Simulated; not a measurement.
# Cost against accuracy in the optics of MgH2O2 (model structure), part 2 of 2

Settings are changed, step by step, from a base run on MgH2O2 (model structure). The cell was made here by substitution or stacking, whether or not such a phase is known.

DFT, PBE, plane-wave PAW, default files, scalar-relativistic, independent-particle optical response without local fields.

So far, static polarisability along x (Å): step 3 (spectrum) 0.633; step 4 (line width 0.03 eV, bands 90) 0.634.

### 7. Scissors of 0.8 eV

The gap is opened by hand; the transitions move up and the static response falls.

The input, input.yaml:

```yaml
crystal:
  lattice:
    - [3.1847597538, 0.0044269453, 0.0]
    - [-1.5952148089, 2.7565940261, 0.0]
    - [0.0, 0.0, 31.9254227055]
  atoms:
    - { symbol: Mg, position: [0.0295796916, 0.0359700274, 0.3140895624] }
    - { symbol: O, position: [0.6962490222, 0.3692907941, 0.2816970233] }
    - { symbol: O, position: [0.3629163865, 0.7026517577, 0.346482746] }
    - { symbol: H, position: [0.6963193654, 0.3694333122, 0.2515031617] }
    - { symbol: H, position: [0.3633181144, 0.7031078586, 0.3766767787] }
  periodic: [true, true, false]
kpoints:
  mp_grid: { grid: [10, 10, 1] }
scf:
  occupations: { method: fixed }
hamiltonian:
  xc: pbe
  pseudopotentials: { kind: paw }
output:
  optics:
    e_range: [0, 20]
    de: 0.05
    sigma: 0.15
    scissors: 0.8
    nscf_kmesh: { grid: [14, 14, 1] }
    bands: { spectra_wanted_up_to: 20 }
```

On the command line:

```console
$ dft run input.yaml --threads 4 --pin off --max-ram 8192MiB --backend cpu --events-out ev --progress --plain --runs-dir out
```

Numbers of over 12 decimals in the logs are rounded to 6 here.

What it wrote:

```text
[...]
Crystal: 5 atoms, lattice volume = 280.502 Å³
Basis set: ecut = 420 eV, 5543 PW (Γ)
Bands: 17, of which v1, the nominal top of the filled ones, is band 12 counted from 1 (11 counted from 0)
[...]
k-points: 52 of 100 (time reversal used)
[...]
SCF 1 converged in 10 iterations: F = -3094.014793 eV  dr2 = 2.75e-12
[...]
SCF converged after 10 iterations
Free energy (F): -3094.014793 eV
[...]
Fermi energy:    -4.572793 eV
[...]
(head of the table of spectra)
# eps_inf(xx yy zz) = 1.231210 1.231232 1.248426
# eps_inf_bands = all
# eps_inf_summed_bands(xx yy zz) = 1.215594 1.215624 1.236694
# eps_inf_completed(xx yy zz) = 1.231210 1.231232 1.248426
# k_sum = mesh_cells
# eps2_relative_error = 0.0010
# eps_inf_relative_error = 0.0061
# f_sum_n_eff(xx yy zz) = 9.894449 9.894622 11.388029 of n_electrons = 24.000000
# f_sum_n_eff_momentum_only(xx yy zz) = 9.255510 9.254945 10.839916
# n_bands = 87
# n_bands_set_by = photon_energy
# valid_up_to_ev = 26.871432
# evaluated_top_ev = 103.150000
# all_electron_strengths = true
# band_completion = completed
# lanczos_steps = 6
# wanted_up_to_ev = 20.000000
# change_inside_cells = 0.0005 (estimated)
```

It took 73 s on 4 threads of Intel Xeon Platinum 8488C (Sapphire Rapids), shared host; peak memory 2.4 GiB.

Numbers from this step:

```
static polarisability along x                         : 0.5874 Å
onset (0.5 % absorbance, or the direct gap if higher) : 4.164 eV
strongest absorbance peak                             : 13.09 eV
peak absorbance                                       : 12.42 %
least direct gap on the mesh                          : 4.164 eV
bands summed                                          : 87
spectra valid up to                                   : 26.87 eV
program's estimate of the k-sum error in Im epsilon   : 0.1 %
electrons in the f-sum                                : 9.894
```

The absorbance of the free sheet has structure finer than the step of the table below, so its rows give means over 2 eV, whole bins alone (the curve runs from 0 to 20 eV). Peaks (eV: height): base run 12.3: 11.8, 14.1: 8.42, 15.0: 6.24, 17.8: 7.82; scissors of 0.8 eV 13.1: 12.4, 14.9: 8.85, 15.8: 6.55, 18.6: 8.14.

The runs together. The absorbance of the free sheet by photon energy; means over each step:

```tsv
photon energy (eV)	base run (%)	scissors of 0.8 eV (%)
2	0	0
4	0.611	0.411
6	0.832	0.813
8	1.60	1.41
10	3.43	2.73
12	8.10	5.94
14	6.41	8.78
16	5.22	5.95
18	5.91	5.62
```

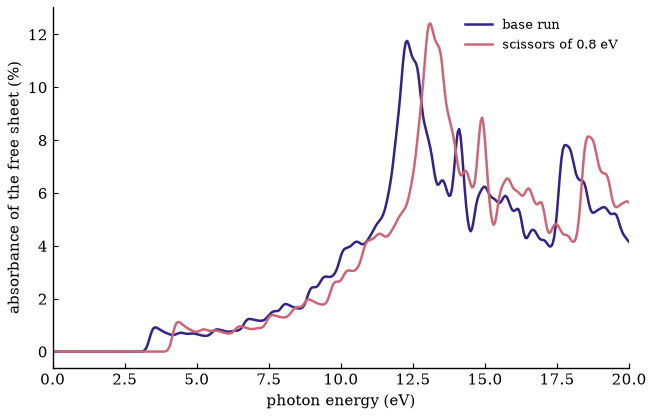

Absorbance of the free sheet against photon energy.

The static polarisability goes from 0.633 to 0.587 Å, the least direct gap goes from 3.36 to 4.16 eV, the onset goes from 3.36 to 4.16 eV and the strongest peak goes from 12.3 to 13.1 eV, at about the same cost.

### 8. Uniaxial strain, x -4.0 %

How does the response follow a deformation of the cell?

input.yaml, as its differences from that of step 7:

```diff
@@ -2,4 +2,4 @@
   lattice:
-    - [3.1847597538, 0.0044269453, 0.0]
-    - [-1.5952148089, 2.7565940261, 0.0]
+    - [3.0573693636, 0.0044269453, 0.0]
+    - [-1.5314062166, 2.7565940261, 0.0]
     - [0.0, 0.0, 31.9254227055]
@@ -24,3 +24,2 @@
     sigma: 0.15
-    scissors: 0.8
     nscf_kmesh: { grid: [14, 14, 1] }
```

What it wrote:

```text
[...]
Crystal: 5 atoms, lattice volume = 269.282 Å³
Basis set: ecut = 420 eV, 5263 PW (Γ)
Bands: 17, of which v1, the nominal top of the filled ones, is band 12 counted from 1 (11 counted from 0)
[...]
k-points: 52 of 100 (time reversal used)
[...]
SCF 1 converged in 10 iterations: F = -3093.977005 eV  dr2 = 1.10e-12
[...]
SCF converged after 10 iterations
Free energy (F): -3093.977005 eV
[...]
Fermi energy:    -4.370351 eV
[...]
(head of the table of spectra)
# eps_inf(xx yy zz) = 1.247539 1.251801 1.272759
# eps_inf_bands = all
# eps_inf_summed_bands(xx yy zz) = 1.232761 1.237567 1.261557
# eps_inf_completed(xx yy zz) = 1.247539 1.251801 1.272759
# k_sum = mesh_cells
# eps2_relative_error = 0.0008
# eps_inf_relative_error = 0.0055
# f_sum_n_eff(xx yy zz) = 10.272455 10.382797 11.690411 of n_electrons = 24.000000
# f_sum_n_eff_momentum_only(xx yy zz) = 9.453378 9.570970 10.998591
# n_bands = 90
# n_bands_set_by = photon_energy
# valid_up_to_ev = 27.025659
# evaluated_top_ev = 103.550000
# all_electron_strengths = true
# band_completion = completed
# lanczos_steps = 6
# wanted_up_to_ev = 20.000000
# change_inside_cells = 0.0004 (estimated)
```

Wall time 73 s (4 threads); peak memory 2.4 GiB.

Numbers from this step:

| Quantity | Value |
| --- | --- |
| static polarisability along x | 0.6289 Å |
| onset (0.5 % absorbance, or the direct gap if higher) | 3.215 eV |
| strongest absorbance peak | 12.79 eV |
| peak absorbance | 12.02 % |
| least direct gap on the mesh | 3.199 eV |
| bands summed | 90 |
| spectra valid up to | 27.03 eV |
| program's estimate of the k-sum error in Im epsilon | 0.08 % |
| electrons in the f-sum | 10.27 |

The atoms keep their fractional positions in the strained cell; they aren't relaxed.

The static polarisability goes from 0.633 to 0.629 Å, the least direct gap goes from 3.36 to 3.20 eV, the onset goes from 3.36 to 3.21 eV and the strongest peak goes from 12.3 to 12.8 eV, at about the same cost.

### 9. The ladder

Missteps, static runs and runs along another axis are left out of this table.

Times are for 4 threads of Intel Xeon Platinum 8488C (Sapphire Rapids), shared host. Results by setting:

```tsv
no.	run	static polarisability along x (Å)	least direct gap on the mesh (eV)	onset (0.5 % absorbance, or the direct gap if higher) (eV)	strongest absorbance peak (eV)	time	memory (GiB)
1	spectrum	0.6332	3.364	3.364	12.29	77 s	2.5
2	line width, 0.03 eV	0.6337	3.364	3.365	12.24	82 s	2.4
3	functional PBEsol	0.6497	3.417	3.417	12.12	78 s	2.5
4	scissors of 0.8 eV	0.5874	4.164	4.164	13.09	73 s	2.4
5	uniaxial strain, x -4.0 %	0.6289	3.199	3.215	12.79	73 s	2.4
```

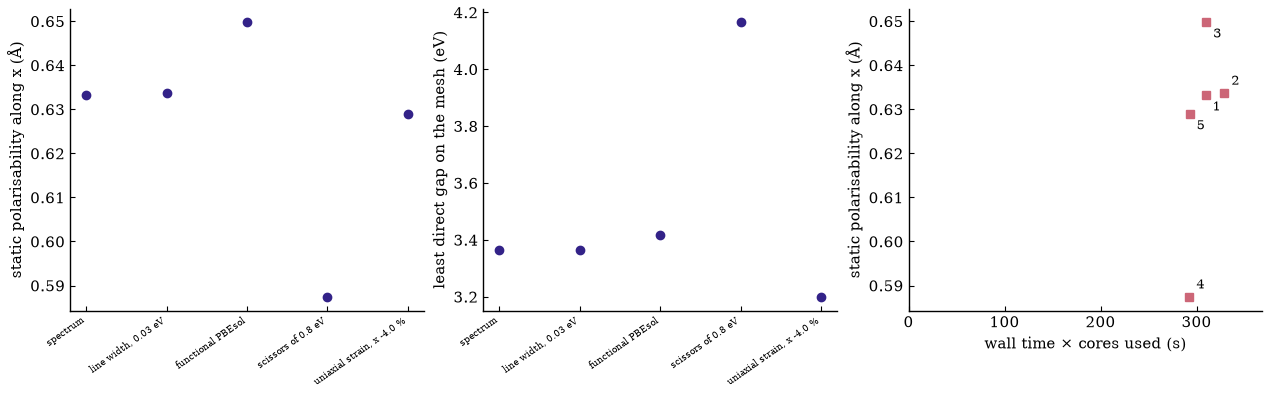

The series as plots; the last panel sets the first result against cost, with the runs numbered as in the table.

### 10. Results

```json
{"static polarisability along x": "0.633 Å", "onset (0.5 % absorbance, or the direct gap if higher)": "3.36 eV", "strongest absorbance peak": "12.3 eV", "peak absorbance": "11.8 %"}
```

In words: The static polarisability, missteps apart, moves most in “scissors of 0.8 eV” (-7 %) and “functional PBEsol” (+3 %). It changes by under 1 % in “uniaxial strain, x -4.0 %” and “line width, 0.03 eV”. In the base run the highest peak of the absorbance is 11.8 % of normally incident light, at 12.29 eV (E ∥ x, up to 20 eV). Across the runs of step 9 the static polarisability along x runs from 0.587 Å (scissors of 0.8 eV) to 0.650 Å (functional PBEsol). Excitons and phonon-assisted transitions are missing, and so are local fields; PBE gaps are as a rule too small, which pulls the onset down and the polarisability up. In the base run ε includes the program's bounded estimate of what the bands above those summed add. In the base run the cell is 31.9 Å high, and the in-plane polarisability is (ε − 1) times that height over 4π; a run in another cell uses its own height.

[Logs are printed without paths, hosts, clocks, repeated set-up lines and the standing remarks that a program may print on its own settings, such as how far it seeks lower states.]

[Hosts, paths, dates, database ids (printed as entryN), source tags and the programs' standing remarks are cut or masked in the printed files.]
